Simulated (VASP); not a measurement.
**Quasiparticle energies of CdTe in VASP**

Aim: the quasiparticle gap of CdTe, and what it costs to get it. The cell is of the zinc-blende type, one of the forms listed for this formula. The start is a cell from a database of measured crystal structures.

Main program and level: VASP 6.6.1; PBE; plane waves and PAW (Cd_GW, Te_GW), in the first sound run; inputs show where later runs differ.

**1. Set-up**

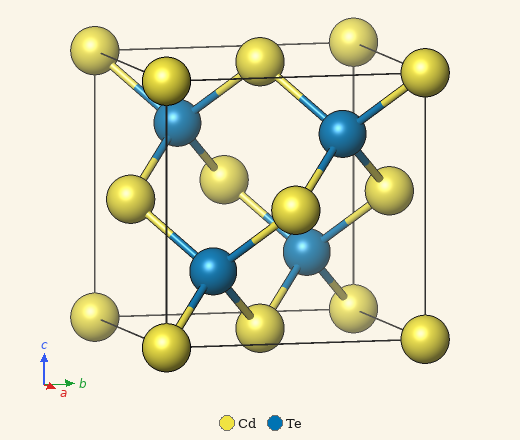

The starting structure, seen slightly off an axis (cadmium yellow, tellurium blue). This picture shows the conventional cell, with its axes. Bonds to atoms that aren't drawn are left out. Some periodic images of atoms are drawn too.

**2. Ground state**

The orbitals come from a self-consistent PBE run with a tight EDIFF and a narrow smearing. KPOINTS_OPT adds the bands along a path, which shows whether the mesh holds the band edges.

Input file INCAR:

```
SYSTEM = CdTe
PREC = Accurate
ENCUT = 330
EDIFF = 1E-08
NELM = 100
ISMEAR = 0
SIGMA = 0.01
LREAL = .FALSE.
ALGO = Normal
GGA = PE
NBANDS = 15
LORBIT = 11
LWAVE = .TRUE.
LCHARG = .FALSE.
KPAR = 8
```

Input file POSCAR:

```
CdTe
1.0
    0.0000000000      3.2400000000      3.2400000000
    3.2400000000      0.0000000000      3.2400000000
    3.2400000000      3.2400000000      0.0000000000
Cd Te
1 1
Direct
    0.0000000000      0.0000000000      0.0000000000
    0.2500000000      0.2500000000      0.2500000000
```

Input file KPOINTS:

```
Automatic mesh
0
Gamma
4 4 4
0 0 0
```

Input file KPOINTS_OPT:

```
Line mode
12
Line-mode
Reciprocal
  0.00000000   0.00000000   0.00000000 GAMMA
  0.50000000   0.00000000   0.50000000 X

  0.50000000   0.00000000   0.50000000 X
  0.50000000   0.25000000   0.75000000 W

  0.50000000   0.25000000   0.75000000 W
  0.37500000   0.37500000   0.75000000 K

  0.37500000   0.37500000   0.75000000 K
  0.00000000   0.00000000   0.00000000 GAMMA

  0.00000000   0.00000000   0.00000000 GAMMA
  0.50000000   0.50000000   0.50000000 L

  0.50000000   0.50000000   0.50000000 L
  0.62500000   0.25000000   0.62500000 U

  0.62500000   0.25000000   0.62500000 U
  0.50000000   0.25000000   0.75000000 W

  0.50000000   0.25000000   0.75000000 W
  0.50000000   0.50000000   0.50000000 L

  0.50000000   0.50000000   0.50000000 L
  0.37500000   0.37500000   0.75000000 K

  0.62500000   0.25000000   0.62500000 U
  0.50000000   0.00000000   0.50000000 X
```

Potentials, in the order of the species: Cd_GW and Te_GW (PBE family, release 64).

The run is started by

```bash
$ mpirun -np 8 vasp_std
```

What it wrote:

```text
[banner, memory and clock lines left out]
running    8 mpi-ranks, on    1 nodes
 distrk:  each k-point on    1 cores,    8 groups
 distr:  one band on    1 cores,    1 groups

 POSCAR found type information on POSCAR CdTe
 POSCAR found :  2 types and       2 ions
|                                                                             |
|           W    W    AA    RRRRR   N    N  II  N    N   GGGG   !!!           |
|           W    W   A  A   R    R  NN   N  II  NN   N  G    G  !!!           |
|           W    W  A    A  R    R  N N  N  II  N N  N  G       !!!           |
|           W WW W  AAAAAA  RRRRR   N  N N  II  N  N N  G  GGG   !            |
|           WW  WW  A    A  R   R   N   NN  II  N   NN  G    G                |
|           W    W  A    A  R    R  N    N  II  N    N   GGGG   !!!           |
|                                                                             |
|     For optimal performance we recommend to set                             |
|       NCORE = 2 up to number-of-cores-per-socket                            |
|     NCORE specifies how many cores store one orbital (NPAR=cpu/NCORE).      |
|     This setting can greatly improve the performance of VASP for DFT.       |
|     The default, NCORE=1 might be grossly inefficient on modern             |
|     multi-core architectures or massively parallel machines. Do your        |
|     Unfortunately you need to use the default for GW and RPA                |
|     calculations (for HF NCORE is supported but not extensively tested      |
|     yet).                                                                   |
|                                                                             |

 LDA part: xc-table for (Slater+PW92), standard interpolation
 POSCAR, INCAR and KPOINTS ok, starting setup
 FFT: planning ... GRIDC
 FFT: planning ... GRID_SOFT
 FFT: planning ... GRID
 WAVECAR not read
 entering main loop
       N       E                     dE             d eps       ncg     rms          rms(c)
DAV:   1     0.628063912877E+02    0.62806E+02   -0.70516E+03   304   0.761E+02
DAV:   2    -0.240969306216E+01   -0.65216E+02   -0.62677E+02   338   0.213E+02
DAV:   3    -0.486694039663E+01   -0.24572E+01   -0.24500E+01   354   0.429E+01
DAV:   4    -0.499019026804E+01   -0.12325E+00   -0.12323E+00   345   0.104E+01
DAV:   5    -0.499270494400E+01   -0.25147E-02   -0.25147E-02   377   0.136E+00    0.482E+00
DAV:   6    -0.476012440807E+01    0.23258E+00   -0.37802E-01   305   0.748E+00    0.386E+00
DAV:   7    -0.473730472353E+01    0.22820E-01   -0.13460E-01   261   0.241E+00    0.144E+00
DAV:   8    -0.473771731058E+01   -0.41259E-03   -0.15767E-02   393   0.140E+00    0.203E-01
DAV:   9    -0.473793547189E+01   -0.21816E-03   -0.15283E-03   284   0.470E-01    0.424E-02
DAV:  10    -0.473799865520E+01   -0.63183E-04   -0.33406E-04   357   0.222E-01    0.225E-02
DAV:  11    -0.473800978561E+01   -0.11130E-04   -0.58898E-05   304   0.720E-02    0.833E-03
DAV:  12    -0.473801063759E+01   -0.85198E-06   -0.63886E-06   401   0.183E-02    0.331E-03
DAV:  13    -0.473801104744E+01   -0.40985E-06   -0.13934E-06   318   0.897E-03    0.414E-04
DAV:  14    -0.473801105154E+01   -0.41050E-08   -0.85867E-08   353   0.221E-03
   1 F= -.47380111E+01 E0= -.47380111E+01  d E =-.688874E-26
 Start KPOINTS_OPT (optional k-point list driver)
k-point batch [1-8\120]
       N       E                     dE             ncg
DAV:   1     0.165558054319E+03   -0.10660E+04      288
DAV:   2    -0.371829584135E+03   -0.53739E+03      324
DAV:   3    -0.393282193373E+03   -0.21453E+02      328
DAV:   4    -0.394058521990E+03   -0.77633E+00      364
DAV:   5    -0.394072263535E+03   -0.13742E-01      358
DAV:   6    -0.394072690579E+03   -0.42704E-03      372
DAV:   7    -0.394072698907E+03   -0.83279E-05      351
DAV:   8    -0.394072699213E+03   -0.30648E-06      380
DAV:   9    -0.394072699222E+03   -0.84770E-08      278
[...]
k-point batch [113-120\120]
       N       E                     dE             ncg
DAV:   1     0.471864891238E+02   -0.37870E+04      304
DAV:   2    -0.441385586451E+03   -0.48857E+03      345
DAV:   3    -0.458457153231E+03   -0.17072E+02      345
DAV:   4    -0.459382014801E+03   -0.92486E+00      395
DAV:   5    -0.459396191210E+03   -0.14176E-01      325
DAV:   6    -0.459397210384E+03   -0.10192E-02      412
DAV:   7    -0.459397224196E+03   -0.13812E-04      311
DAV:   8    -0.459397224874E+03   -0.67853E-06      388
DAV:   9    -0.459397224891E+03   -0.16590E-07      263
DAV:  10    -0.459397224891E+03   -0.26324E-09      260
 writing wavefunctions
```

Elapsed: 19 s, on 8 MPI ranks of AMD EPYC 7R43, shared host; peak memory 1.1 GiB; 2.3 min of CPU time.

Lines that name or quote the potential files are left out of all logs, and their timing lines are given in words.

From OUTCAR (step 2):

```text
ion  position               nearest neighbor table
   1  0.000  0.000  0.000-   2 2.81   2 2.81   2 2.81   2 2.81
   2  0.250  0.250  0.250-   1 2.81   1 2.81   1 2.81   1 2.81

  LATTYP: Found a face centered cubic cell.
 ALAT       =     6.4800000000

 Subroutine GETGRP returns: Found 24 space group operations
 (whereof 24 operations were pure point group operations)

The static configuration has the point symmetry T_d .

 Found      8 irreducible k-points:

   k-points           NKPTS =      8   k-points in BZ     NKDIM =      8   number of bands    NBANDS=     15

   dimension x,y,z NGX =    28 NGY =   28 NGZ =   28
   dimension x,y,z NGXF=    56 NGYF=   56 NGZF=   56

   ENCUT  =  330.0 eV  24.25 Ry    4.92 a.u.   6.79  6.79  6.79*2*pi/ulx,y,z

   NELECT =      18.0000    total number of electrons

 k-points in reciprocal lattice and weights: Automatic mesh
   0.00000000  0.00000000  0.00000000       0.016
   0.25000000  0.00000000  0.00000000       0.125
   0.50000000  0.00000000  0.00000000       0.062
   0.25000000  0.25000000  0.00000000       0.094
   0.50000000  0.25000000  0.00000000       0.375
  -0.25000000  0.25000000  0.00000000       0.188
   0.50000000  0.50000000  0.00000000       0.047
  -0.25000000  0.50000000  0.25000000       0.094

 average (electrostatic) potential at core
       1 -68.7468       2 -90.3252

 E-fermi :   3.4190

 k-point     1 :       0.0000    0.0000    0.0000
  band No.  band energies     occupation
    ...
      5      -4.7054      2.00000
      6      -4.7054      2.00000
      7       3.3468      2.00000
      8       3.3468      2.00000
      9       3.3468      2.00000
     10       4.0994      0.00000
     11       7.9383      0.00000
     12       7.9383      0.00000
     13       7.9383      0.00000
     14      10.7932      0.00000
    ...

 k-point     2 :       0.2500    0.0000    0.0000
  band No.  band energies     occupation
    ...
      5      -4.7053      2.00000
      6      -4.7053      2.00000
      7       0.6121      2.00000
      8       2.9164      2.00000
      9       2.9164      2.00000
     10       5.3190      0.00000
     11       8.4908      0.00000
     12       8.4908      0.00000
     13       8.7020      0.00000
     14      11.6213      0.00000
    ...

 k-point     3 :       0.5000    0.0000    0.0000
  band No.  band energies     occupation
    ...
      5      -4.6956      2.00000
      6      -4.3476      2.00000
      7      -1.0908      2.00000
      8       2.5688      2.00000
      9       2.5688      2.00000
     10       5.1472      0.00000
     11       8.5321      0.00000
     12       8.5321      0.00000
     13      10.4034      0.00000
     14      11.9777      0.00000
    ...

  Total        1.0550700      1.0550700      1.0550700      0.0000000      0.0000000      0.0000000
  in kB       24.8500247     24.8500247     24.8500247      0.0000000      0.0000000      0.0000000
  external PRESSURE =      24.8500247 kB  Pullay stress =       0.0000000 kB

  energy-cutoff  :      330.00
  volume of cell :       68.02
      direct lattice vectors                 reciprocal lattice vectors
     0.000000000  3.240000000  3.240000000    -0.154320988  0.154320988  0.154320988
     3.240000000  0.000000000  3.240000000     0.154320988 -0.154320988  0.154320988
     3.240000000  3.240000000  0.000000000     0.154320988  0.154320988 -0.154320988

 POSITION                                       TOTAL-FORCE (eV/Angst)
 -----------------------------------------------------------------------------------
      0.00000      0.00000      0.00000        -0.000000     -0.000000     -0.000000
      1.62000      1.62000      1.62000         0.000000      0.000000      0.000000
 -----------------------------------------------------------------------------------
    total drift:                                0.000001      0.000001      0.000001

  FREE ENERGIE OF THE ION-ELECTRON SYSTEM (eV)
  ---------------------------------------------------
  free  energy   TOTEN  =        -4.7380110515 eV

  energy  without entropy=       -4.7380110515  energy(sigma->0) =       -4.73801105

 total charge
# of ion       s       p       d       f       tot
--------------------------------------------------
    1        0.540   0.412   9.671   0.013  10.636
    2        1.559   2.660   0.045   0.000   4.265
--------------------------------------------------
tot          2.099   3.073   9.716   0.013  14.901

[... 3 further parts left out ...]
```

This step gave:

```yaml
free_energy_toten: -4.738 eV
fermi_energy: 3.419 eV
pressure: 2.485 GPa
least_gap_on_mesh_and_path: 0.7525 eV
least_direct_gap_on_mesh_and_path: 0.7525 eV
```

The highest empty bands on the path are converged less tightly, to about 0.1 eV. The electronic bands at the labelled points (eV, zero at the valence-band top; v1 is the highest filled band, c1 the lowest empty one):

```
    point     v4     v3     v2     v1    c1    c2    c3    c4
        Γ  -8.05   0.00   0.00   0.00  0.75  4.59  4.59  4.59
        X  -7.55  -4.32  -1.87  -1.87  2.59  2.66  8.82  9.13
        W  -7.47  -4.20  -2.33  -2.20  4.24  4.67  5.55  6.30
        K  -7.51  -4.22  -2.56  -1.55  2.88  4.51  7.34  7.46
        Γ  -8.05   0.00   0.00   0.00  0.75  4.59  4.59  4.59
        L  -7.69  -4.44  -0.78  -0.78  1.80  5.19  5.19  7.06
        U  -7.51  -4.22  -2.56  -1.55  2.88  4.51  7.34  7.46
        W  -7.47  -4.20  -2.33  -2.20  4.24  4.67  5.55  6.30
        L  -7.69  -4.44  -0.78  -0.78  1.80  5.19  5.19  7.06
        K  -7.51  -4.22  -2.56  -1.55  2.88  4.51  7.34  7.46
jump to U  -7.51  -4.22  -2.56  -1.55  2.88  4.51  7.34  7.46
        X  -7.55  -4.32  -1.87  -1.87  2.59  2.66  8.82  9.13
```

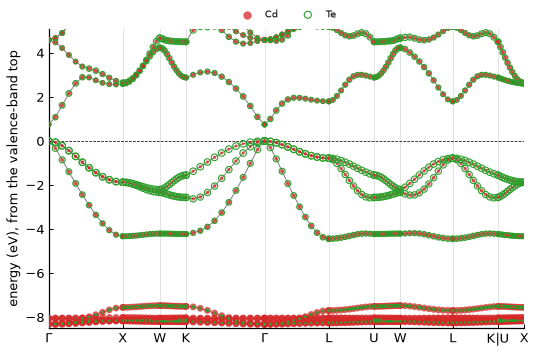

Electronic bands along the path; dots are coloured as in the legend, and their area grows with the weight.

The cell has a gap of 0.752 eV on mesh and path and a pressure of +2.5 GPa, which holds the misfit of the given cell and coordinates with this functional, and any error of cutoff, mesh and data sets. Spin-orbit coupling is left out, which can shift or reorder these edges.

**3. Empty bands**

The next step needs empty bands that the ground-state run didn't converge, so the Hamiltonian is diagonalised exactly for NBANDS bands, in a single step. LOPTICS writes the k-derivatives of the orbitals (WAVEDER), which give the long-wavelength limit of the screening.

Input file INCAR:

```
SYSTEM = CdTe
PREC = Accurate
ENCUT = 330
ISMEAR = 0
SIGMA = 0.01
LREAL = .FALSE.
GGA = PE
NBANDS = 160
ALGO = Exact
NELM = 1
LWAVE = .TRUE.
LCHARG = .FALSE.
LOPTICS = .TRUE.
NEDOS = 1000
CSHIFT = 0.1
```

POSCAR is that of step 2.

KPOINTS is that of step 2.

The run is started by

```bash
$ mpirun -np 8 vasp_std
```

What it wrote:

```text
[banner, memory and clock lines left out]
running    8 mpi-ranks, on    1 nodes
 distrk:  each k-point on    8 cores,    1 groups
 distr:  one band on    1 cores,    8 groups

 POSCAR found type information on POSCAR CdTe
 POSCAR found :  2 types and       2 ions
 [... a notice as in an earlier step ...]

 LDA part: xc-table for (Slater+PW92), standard interpolation
 found WAVECAR, reading the header
  number of bands has changed, file:    15 present:   160
  trying to continue reading WAVECAR, but it might fail
 POSCAR, INCAR and KPOINTS ok, starting setup
 FFT: planning ... GRIDC
 FFT: planning ... GRID_SOFT
 FFT: planning ... GRID
 reading WAVECAR
 random initialization beyond band           15
 the WAVECAR file was read successfully
 initial charge from wavefunction
 entering main loop
       N       E                     dE             d eps       ncg     rms          rms(c)
DIA:   1    -0.473801111394E+01   -0.47380E+01    0.00000E+00     0   0.000E+00
   1 F= -.47380111E+01 E0= -.47380111E+01  d E =-.388564E-15
 writing wavefunctions
 optical routines
 imaginary and real dielectric function
 recalculating local potential from charge density
 direction            1
 direction            2
 direction            3
```

Wall time 9.2 s (8 MPI ranks); peak memory 0.91 GiB; 66 s of CPU time.

OUTCAR, selected parts (step 3):

```text
The static configuration has the point symmetry T_d .

 Found      8 irreducible k-points:

   k-points           NKPTS =      8   k-points in BZ     NKDIM =      8   number of bands    NBANDS=    160

   NELECT =      18.0000    total number of electrons

 E-fermi :   3.3991

 k-point     1 :       0.0000    0.0000    0.0000
  band No.  band energies     occupation
    ...
      5      -4.7057      2.00000
      6      -4.7057      2.00000
      7       3.3469      2.00000
      8       3.3469      2.00000
      9       3.3469      2.00000
     10       4.0994      0.00000
     11       7.9383      0.00000
     12       7.9383      0.00000
     13       7.9383      0.00000
     14      10.7932      0.00000
    ...

 k-point     2 :       0.2500    0.0000    0.0000
  band No.  band energies     occupation
    ...
      5      -4.7056      2.00000
      6      -4.7056      2.00000
      7       0.6121      2.00000
      8       2.9165      2.00000
      9       2.9165      2.00000
     10       5.3190      0.00000
     11       8.4907      0.00000
     12       8.4907      0.00000
     13       8.7020      0.00000
     14      11.6212      0.00000
    ...

  Total        1.0565211      1.0565211      1.0565211      0.0000000      0.0000000     -0.0000000
  in kB       24.8842038     24.8842038     24.8842038      0.0000000      0.0000000     -0.0000000
  external PRESSURE =      24.8842038 kB  Pullay stress =       0.0000000 kB

 POSITION                                       TOTAL-FORCE (eV/Angst)
 -----------------------------------------------------------------------------------
      0.00000      0.00000      0.00000         0.000000     -0.000000     -0.000000
      1.62000      1.62000      1.62000        -0.000000      0.000000      0.000000
 -----------------------------------------------------------------------------------
    total drift:                                0.000001      0.000001      0.000001

  FREE ENERGIE OF THE ION-ELECTRON SYSTEM (eV)
  ---------------------------------------------------
  free  energy   TOTEN  =        -4.7380111139 eV

  energy  without entropy=       -4.7380111139  energy(sigma->0) =       -4.73801111

 plasma frequency squared (from intraband transitions) (eV^2)
  --------------------------------------------------------------------------------------
       0.000       0.000      -0.000
       0.000       0.000       0.000
      -0.000       0.000       0.000

[... 7 parts as in an earlier step ...]

[... 5 further parts left out ...]
```

WAVECAR now holds 160 bands for 18 electrons. Its independent-particle dielectric tensor has xx, yy, zz = 28.0, 28.0, 28.0 on this mesh, which isn't tested for convergence in mesh or bands and lacks local fields.

(Part 1 of 4 ends here.)

[Lines on the potential files, build, host, timing and source positions are cut from VASP's logs without a mark.]

[Logs are printed without paths, hosts, clocks, repeated set-up lines and the standing remarks that a program may print on its own settings, such as how far it seeks lower states.]

[Hosts, paths, dates, database ids (printed as entryN), source tags and the programs' standing remarks are cut or masked in the printed files.]

[Pressures printed for these runs are not shown converged in the cutoff: they can be off by several GPa and have the wrong sign.]

[In band tables of VASP the shares of atoms and orbitals are scaled to a sum of 1 inside the atoms' spheres.]
